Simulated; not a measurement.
# AlH2Cl: geometry relaxation

The run: geometry relaxation of AlH2Cl. Method and program: RKS PBE0-D4/def2-SVP.

The input holds or restrains some coordinates. Figures and captions count atoms from 1; the log counts them from 0 in places.

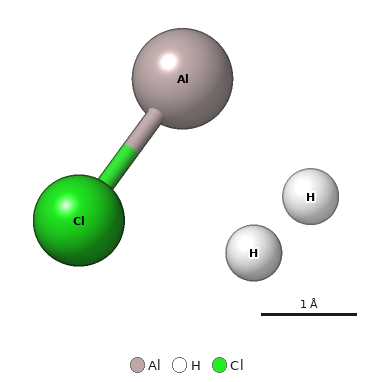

Figure 1. The structure as given in the input (ball-and-stick view, seen at an oblique angle). Sticks mark near contacts.

The input:
```yaml
crystal:
  periodic: [false, false, false]
  atoms:
    - {symbol: Al, position_ang: [0.805400, 0.846700, -0.063100]}
    - {symbol: H, position_ang: [0.296200, -0.858600, -0.990900]}
    - {symbol: H, position_ang: [-0.375200, -0.763800, -0.298100]}
    - {symbol: Cl, position_ang: [-0.726300, 0.775700, 1.352200]}
basis:
  gaussian: {orbitals: def2-SVP}
hamiltonian: {xc: pbe0, dispersion: d4}
relax: {f_tol: 0.08, max_steps: 120, escape_saddle: false, constraints: [{distance: [1, 2]}, {distance: [0, 1]}, {distance: [0, 2]}]}
```

Run as:
```bash
dft run in.yaml --threads 2 --pin off --events-out ev --progress --plain --max-ram 4352MiB
```

Output:
```
Functional definition: PBE0
  name "PBE0"
  cite "Adamo & Barone, J. Chem. Phys. 110, 6158 (1999) doi:10.1063/1.478522"
  cite "Perdew, Burke & Ernzerhof, Phys. Rev. Lett. 77, 3865 (1996) doi:10.1103/PhysRevLett.77.3865"
  parent pbe
  parameter a = 0.25
  parameter kappa = 0.804
  parameter beta = 0.06672455060314922
  exchange = (1 - a)*pbe_x(kappa = kappa, mu = beta*pi^2/3) + a*exact_x
  correlation = pbe_c(beta = beta)
457 factors; integrals over basis functions are off by at most 2.4e-4 eV
mean field evaluation 1: about -19138.0211 eV, gradient 1.1e1 eV
mean field evaluation 2: about -19138.0005 eV, gradient 1.1e1 eV
mean field evaluation 4: about -19138.3574 eV, gradient 2.6e-1 eV
mean field evaluation 8: about -19138.3572 eV, gradient 1.1e-3 eV
mean field -19138.35722792 eV, -703.3216556815 hartree, gradient 1.2e-5 eV, S^2 0.000000; 0 other end points of the search recorded, 0 dependent functions left out
the calculation of the forces begins
reference -19138.35725017 eV, -703.3216564993 hartree; 16, 16 occupied and 30, 30 virtual orbitals, 457 factors
relax step   1: F+E_penalty+E_count = -19138.43097415 eV  Δ(F+E_penalty+E_count) = +0.000e0 eV  max|allowed force component| = 1.191e0 eV/Å  Δτ_max = 0.0000 Å  (21 SCF iters, accepted)
  distance H 1 - H 2 held at 0.969400 Å   reaction = +3.4582e0 eV/Å
  distance Al 0 - H 1 held at 2.007024 Å   reaction = -1.7230e-1 eV/Å
  distance Al 0 - H 2 held at 2.010659 Å   reaction = -1.2886e0 eV/Å
these checks for a lower state are left out or cut short: starts, cluster_reference, orbital_swaps, neighbouring_geometries, increment
457 factors; integrals over basis functions are off by at most 2.4e-4 eV
mean field evaluation 16: about -19138.4402 eV, gradient 3.0e-2 eV
mean field -19138.44017911 eV, -703.3247040815 hartree, gradient 7.7e-6 eV, S^2 0.000000; 0 other end points of the search recorded, 0 dependent functions left out
the calculation of the forces begins
reference -19138.44020120 eV, -703.3247048935 hartree; 16, 16 occupied and 30, 30 virtual orbitals, 457 factors
relax step   2: F+E_penalty+E_count = -19138.51386508 eV  Δ(F+E_penalty+E_count) = -8.289e-2 eV  max|allowed force component| = 3.090e-1 eV/Å  Δτ_max = 0.0476 Å  (24 SCF iters, accepted)
  distance H 1 - H 2 held at 0.969400 Å   reaction = +3.3564e0 eV/Å
  distance Al 0 - H 1 held at 2.007024 Å   reaction = -3.9155e-1 eV/Å
  distance Al 0 - H 2 held at 2.010659 Å   reaction = -9.0140e-1 eV/Å
these checks for a lower state are left out or cut short: starts, cluster_reference, orbital_swaps, neighbouring_geometries, increment
457 factors; integrals over basis functions are off by at most 2.9e-4 eV
mean field -19138.45093038 eV, -703.3250991833 hartree, gradient 1.2e-5 eV, S^2 0.000000; 0 other end points of the search recorded, 0 dependent functions left out
the calculation of the forces begins
reference -19138.45095249 eV, -703.3250999959 hartree; 16, 16 occupied and 30, 30 virtual orbitals, 457 factors
relax step   3: F+E_penalty+E_count = -19138.52475244 eV  Δ(F+E_penalty+E_count) = -1.089e-2 eV  max|allowed force component| = 1.115e-1 eV/Å  Δτ_max = 0.0552 Å  (24 SCF iters, accepted)
  distance H 1 - H 2 held at 0.969400 Å   reaction = +3.2218e0 eV/Å
  distance Al 0 - H 1 held at 2.007024 Å   reaction = -4.5229e-1 eV/Å
  distance Al 0 - H 2 held at 2.010659 Å   reaction = -6.7996e-1 eV/Å
these checks for a lower state are left out or cut short: starts, cluster_reference, orbital_swaps, neighbouring_geometries, increment
457 factors; integrals over basis functions are off by at most 2.6e-4 eV
mean field evaluation 32: about -19138.4520 eV, gradient 9.9e-5 eV
mean field -19138.45198228 eV, -703.3251378400 hartree, gradient 5.3e-6 eV, S^2 0.000000; 0 other end points of the search recorded, 0 dependent functions left out
the calculation of the forces begins
reference -19138.45200435 eV, -703.3251386511 hartree; 16, 16 occupied and 30, 30 virtual orbitals, 457 factors
relax step   4: F+E_penalty+E_count = -19138.52577871 eV  Δ(F+E_penalty+E_count) = -1.026e-3 eV  max|allowed force component| = 5.921e-3 eV/Å  Δτ_max = 0.0155 Å  (24 SCF iters, accepted)
  distance H 1 - H 2 held at 0.969400 Å   reaction = +3.2339e0 eV/Å
  distance Al 0 - H 1 held at 2.007024 Å   reaction = -4.6662e-1 eV/Å
  distance Al 0 - H 2 held at 2.010659 Å   reaction = -6.6927e-1 eV/Å
```

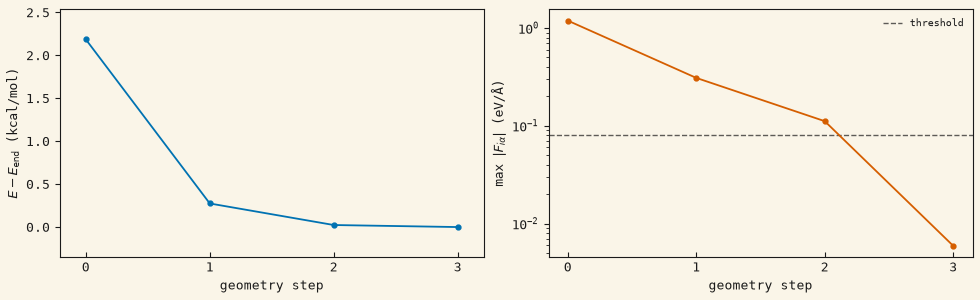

Figure 2. Progress of the restrained relaxation, step by step (the first geometry is step 0 here and step 1 in the log).

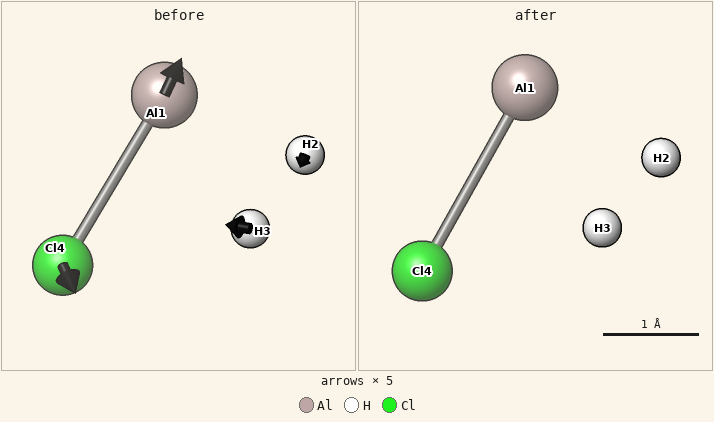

Figure 3. Before (left) and after (right) the restrained relaxation, at one scale (ball-and-stick view, seen at a tilt). The black arrows give the displacements, magnified 5 times. After 3 geometry steps the energy has fallen by 2.19 kcal/mol. The largest force component goes from 1.2 to 0.0059 eV/Å. The largest move after the best rigid fit is that of Al1, 0.087 Å. Largest moves by element: Al 0.087 Å, Cl 0.076 Å, H 0.060 Å. Among the contacts that change: Al1–Cl4 2.087 → 2.213 Å. (Atoms are counted from 1 in the order of the input.)

```
457 factors; integrals over basis functions are off by at most 2.6e-4 eV
mean field -19138.45198228 eV, -703.3251378400 hartree, gradient 5.3e-6 eV, S^2 0.000000; 1 other end points of the search recorded, 0 dependent functions left out
the calculation of the forces begins
reference -19138.45200435 eV, -703.3251386511 hartree; 16, 16 occupied and 30, 30 virtual orbitals, 457 factors
Total energy: -19138.52580078 eV, -703.3278506200 hartree
Atom 0 at     0.874174     0.855103    -0.116679 Å, force     0.550523     0.923324     0.249615 eV/Å
Atom 1 at     0.269929    -0.854843    -0.976399 Å, force    -2.261186     0.047775     2.202945 eV/Å
Atom 2 at    -0.365626    -0.721621    -0.256636 Å, force     1.706031    -0.969053    -2.446639 eV/Å
Atom 3 at    -0.778376     0.721361     1.349813 Å, force     0.004632    -0.002046    -0.005921 eV/Å
Dipole moment:     0.079548    -0.220892    -0.261576 e Å
```

Trajectory as extended XYZ (Å, eV, eV/Å), 4 frames, from step=1 to step=4:
```
4
Properties=species:S:1:pos:R:3:forces:R:3 step=1 energy=-19138.43097
Al    0.8054    0.8467   -0.0631    1.8225   1.1238  -0.7971
H     0.2962   -0.8586   -0.9909   -2.5107  -0.0240   2.2607
H    -0.3752   -0.7638   -0.2981    1.8788  -1.0155  -2.5286
Cl   -0.7263    0.7757    1.3522   -1.1906  -0.0843   1.0650
4
Properties=species:S:1:pos:R:3:forces:R:3 step=2 energy=-19138.51387
Al    0.8422    0.8480   -0.0932    0.9324   1.0401  -0.0158
H     0.2847   -0.8584   -0.9907   -2.3962   0.0053   2.2716
H    -0.3664   -0.7478   -0.2811    1.7728  -0.9769  -2.4918
Cl   -0.7605    0.7582    1.3650   -0.3090  -0.0685   0.2360
4
Properties=species:S:1:pos:R:3:forces:R:3 step=3 energy=-19138.52475
Al    0.8757    0.8575   -0.1157    0.6197   0.9037   0.1662
H     0.2660   -0.8523   -0.9719   -2.2318   0.0430   2.1825
H    -0.3671   -0.7174   -0.2502    1.7073  -0.9695  -2.4603
Cl   -0.7745    0.7123    1.3379   -0.0952   0.0228   0.1115
4
Properties=species:S:1:pos:R:3:forces:R:3 step=4 energy=-19138.52578
Al    0.8742    0.8551   -0.1167    0.5505   0.9233   0.2496
H     0.2699   -0.8548   -0.9764   -2.2612   0.0478   2.2029
H    -0.3656   -0.7216   -0.2566    1.7060  -0.9691  -2.4466
Cl   -0.7784    0.7214    1.3498    0.0046  -0.0020  -0.0059
```

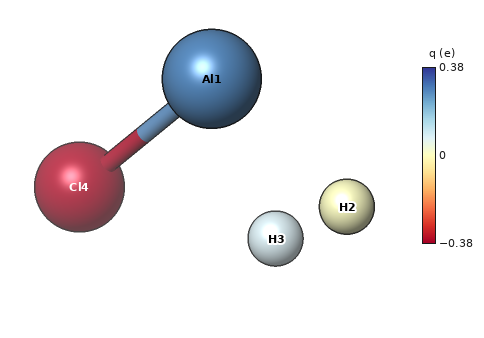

Figure 4. Mulliken charges, as the colour of each atom (ball-and-stick view, seen at a tilt; atoms are numbered from 1 in the order of the input). By element: Al +0.28, H 0.00 to +0.08 and Cl −0.36 e.

Results in brief:

```json
{"quantity": "outcome", "value": "converged under the restraints of the input"}
{"quantity": "total energy", "value": "−19138.5258 eV"}
{"quantity": "mean-field energy", "value": "−19138.4520 eV"}
{"quantity": "dispersion energy", "value": "−0.0738 eV"}
{"quantity": "SCF solution under orbital rotations", "value": "stable"}
{"quantity": "largest force (length of the vector) at the end, held atoms and coordinates included", "value": "3.157 eV/Å"}
{"quantity": "dipole moment", "value": "1.69 D"}
{"quantity": "hardware", "value": "2 threads of Intel Xeon @ 2.50GHz, 11 GiB of memory available, shared host"}
{"quantity": "wall time", "value": "2.8 s (CPU time 5 s)"}
{"quantity": "peak memory", "value": "0.12 GiB"}
```
